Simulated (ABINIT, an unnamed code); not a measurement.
# BN (Qingsongite): Bethe-Salpeter spectra with ABINIT, part 3 of 3

Aim: follow the lowest exciton of BN (Qingsongite) as the mesh is refined.

ABINIT 10.8.3.22 (patched build) and the unnamed code; LDA and many-body steps on it, plane waves. Known limits of the many-body steps: not at the basis limit; coarse k mesh; bindings not settled in the k mesh.

So far. Step 12 (Empty states on the mesh, 10×10×10 mesh, 18 bands): On this mesh the gap is 4.472 eV.

### 14. Window without empty bands

Level of this step: Bethe-Salpeter equation on LDA with a scissors shift, plane waves, norm-conserving pseudopotentials (ABINIT).

The input, run.abi:

```
acell 3*1.0 Angstrom
rprim 
  -0.000000000000 1.807500000000 1.807500000000
  1.807500000000 0.000000000000 1.807500000000
  1.807500000000 1.807500000000 -0.000000000000
ntypat 2
znucl 5 7
natom 2
typat 1 2
xred 
  0.000000000000 0.000000000000 0.000000000000
  0.250000000000 0.250000000000 0.250000000000
pp_dirpath "pseudos"
pseudos "B.upf, N.upf"
ecut 36
ngkpt 6 6 6
nshiftk 1
shiftk 0 0 0
kptopt 1
chksymbreak 0
istwfk *1
occopt 1
irdwfk 1
optdriver 99
bs_calctype 1
mbpt_sciss 1.470 eV
bs_loband 3
nband 4
bs_exchange_term 1
bs_coulomb_term 11
bs_coupling 0
bs_algorithm 1
bs_freq_mesh 0 13 0.1 eV
zcut 0.15 eV
ecuteps 4
ecutwfn 18
inclvkb 2
irdscr 1
indata_prefix "in"
outdata_prefix "out"
tmpdata_prefix "tmp"
```

On the command line:

```
> abinit run.abi > log
```

Numbers of over 12 decimals in the logs are rounded to 6 here.

Log:

```text
.Version 10.8.3.22 of ABINIT. v10.8.2 released Aug 2026.

 Symmetries : space group F-4 3 m (#216); Bravais cF (face-center cubic)
================================================================================
 Values of the parameters that define the memory need of the present run
     intxc =       0    ionmov =       0      iscf =       7    lmnmax =       4
     lnmax =       4     mgfft =      20  mpssoang =       2    mqgrid =    3001
     natom =       2  nloc_mem =       1    nspden =       1   nspinor =       1
    nsppol =       1      nsym =      24    n1xccc =    2501    ntypat =       2
    occopt =       1   xclevel =       1
-    mband =           4        mffmem =           1         mkmem =          16
       mpw =         302          nfft =        8000          nkpt =          16
================================================================================
  Rough estimation (10% accuracy) of disk space for files :
================================================================================

--------------------------------------------------------------------------------
------------- Echo of variables that govern the present computation ------------
--------------------------------------------------------------------------------
 -outvars: echo values of preprocessed input variables --------
            acell      1.8897261259E+00  1.8897261259E+00  1.8897261259E+00 Bohr

     bs_algorithm           1
     bs_freq_mesh      0.00000000E+00  4.77741188E-01  3.67493222E-03 Hartree
        bs_loband           3
      chksymbreak           0
             ecut      1.80000000E+01 Hartree
          ecuteps      4.00000000E+00 Hartree
          ecutwfn      1.80000000E+01 Hartree
-          fftalg         112
           irdscr           1
[...]
--- Pseudopotential description ------------------------------------------------
- B Generated using ONCVPSP code by D. R. Hamann
-  5.00000   3.00000  180309                  znucl, zion, pspdat
12 -1012 1 -1 1498                            pspcod,pspxc,lmax,lloc,mmax
     nproj     2     2
  pspatm : epsatm=    3.19369156
         --- l  ekb(1:nproj) -->
[...]
pspatm: atomic psp has been read  and splines computed

- N Generated using ONCVPSP code by D. R. Hamann
-  7.00000   5.00000  180309                  znucl, zion, pspdat
12 -1012 1 -1 1058                            pspcod,pspxc,lmax,lloc,mmax
     nproj     2     2
  pspatm : epsatm=    5.30777321
         --- l  ekb(1:nproj) -->
             0    7.408032    0.617798
             1   -4.361519   -1.032581
 pspatm: atomic psp has been read  and splines computed

   6.80117181E+01                                ecore*ucvol(ha*bohr**3)
--------------------------------------------------------------------------------

 ==== K-mesh for the wavefunctions ====
 Number of points in the irreducible wedge :    16
 Reduced coordinates and weights :

     1)     0.00000000E+00  0.00000000E+00  0.00000000E+00       0.00463
     2)     1.66666667E-01  0.00000000E+00  0.00000000E+00       0.03704
     3)     3.33333333E-01  0.00000000E+00  0.00000000E+00       0.03704
[...]
Together with 24 symmetry operations and time-reversal symmetry
 yields   216 points in the full Brillouin Zone.

 ==== Q-mesh for the screening function ====
 Number of points in the irreducible wedge :    16
 Reduced coordinates and weights :

[...]
15)    -3.33333333E-01  3.33333333E-01  1.66666667E-01       0.11111
    16)    -3.33333333E-01  5.00000000E-01  1.66666667E-01       0.05556

 Together with 24 symmetry operations and time-reversal symmetry
 yields   216 points in the full Brillouin Zone.

--- !ERROR
message: |
    BSp%nbnds cannot be smaller than homo
    while BSp%nbnds = 4 and Dtset%nelect =     8.00

--- from the log ---
BSp%nbnds cannot be smaller than homo
    while BSp%nbnds = 4 and Dtset%nelect =     8.00
```

The run stopped with an error.

The program's words: BSp%nbnds cannot be smaller than homo while BSp%nbnds = 4 and Dtset%nelect =     8.00

The fault put into this input: window without empty bands.

### 15. The runs together

```csv
run,mesh,transitions,broadening (eV),direct gap (eV),lowest state (eV),binding (eV),mesh cell's term (eV),tallest peak (eV),height
triplet (no exchange term),6×6×6,1296,0.15,10.218,9.513,0.705,0.659,-,-
beyond Tamm-Dancoff,6×6×6,864,0.15,10.218,9.530,0.688,0.659,10.20,19.5
RPA with local fields (no direct term),6×6×6,1944,0.15,10.218,-,-,-,13.20,16.5
model screening,6×6×6,1944,0.15,10.218,-,-,0.652,10.10,23.8
"denser, shifted k mesh (8×8×8)",8×8×8,4608,0.15,10.221,-,-,0.489,10.20,26.1
"denser, shifted k mesh (10×10×10)",10×10×10,6000,0.15,10.219,-,-,0.391,10.30,22.9
```

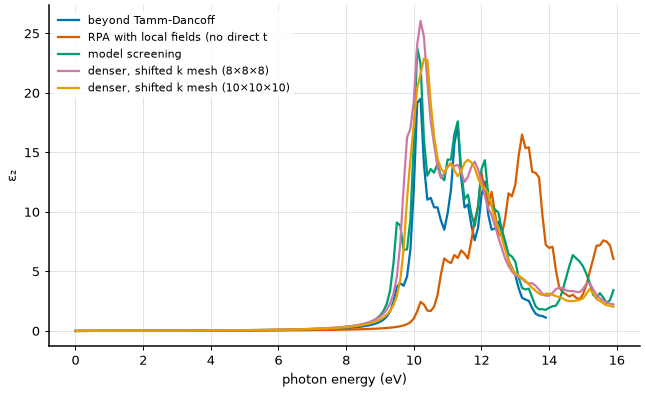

The spectra of the runs.

### 16. What came out

```json
{
 "triplet (no exchange term)": "lowest state 9.513 eV (not settled in the k mesh)",
 "beyond Tamm-Dancoff": "lowest state 9.530 eV (not settled in the k mesh)",
 "RPA with local fields (no direct term)": "tallest peak 13.2 eV",
 "model screening": "tallest peak 10.1 eV",
 "denser, shifted k mesh (8×8×8)": "tallest peak 10.2 eV",
 "denser, shifted k mesh (10×10×10)": "tallest peak 10.3 eV"
}
```

On the 6×6×6 mesh the lowest exciton lies at 9.513 eV, 0.705 eV below the direct gap; one cell of the mesh carries a screened Coulomb term of 0.66 eV, so this binding is not shown settled. The rigid shift leaves the direct gap −0.54 eV from the G0W0 value, so all exciton energies with it are off by about as much; bindings are little touched. Beyond Tamm-Dancoff, against «triplet (no exchange term)»: the lowest state moves by +0.017 eV (keys changed: bs_loband, bs_exchange_term and bs_coupling). Denser, shifted k mesh (8×8×8), against «model screening (6×6×6)»: the tallest peak goes from 10.10 eV to 10.20 eV (keys changed: ngkpt, shiftk, kptopt and ecuteps). Denser, shifted k mesh (10×10×10), against «denser, shifted k mesh (8×8×8)»: the tallest peak goes from 10.20 eV to 10.30 eV (keys changed: ngkpt, bs_loband and the band window). For «beyond Tamm-Dancoff» the program prints the energy to 0.01 eV alone, so further digits and smaller shifts mean nothing. A rigid shift treats all transitions alike. In the G0W0 table the openings from the upper filled bands to the empty bands at the same k run from +1.98 to +2.15 eV (median +2.01), where the shift is +1.47 eV, so peaks stand off by such differences. Lines within a few meV of each other can be one level split by numerical noise, or distinct levels. Screening is static and electronic alone, and only transitions inside the band window count. The 6×6×6 mesh is coarse for this cell, which bears on the long-range parts of exchange and screening.

[Paths, hosts, dates, memory and timing lines, banners, echoed tables and standing remarks are left out of the program output.]

[Logs are printed without paths, hosts, clocks, repeated set-up lines and the standing remarks that a program may print on its own settings, such as how far it seeks lower states.]

[Runs of the session that timed out or met a known fault of the program may be left out.]

[Hosts, paths, dates, database ids (printed as entryN), source tags and the programs' standing remarks are cut or masked in the printed files.]

[G0W0 gaps are taken among the corrected bands and points alone; a level outside them can change the order at an edge.]

[Where the unnamed code stands beside ABINIT at settings called matched, ABINIT's density can come from a denser mesh and the files from another edition; pairs whose starting gaps differed by over 0.03 eV were left out, so agreement reads better than it is.]
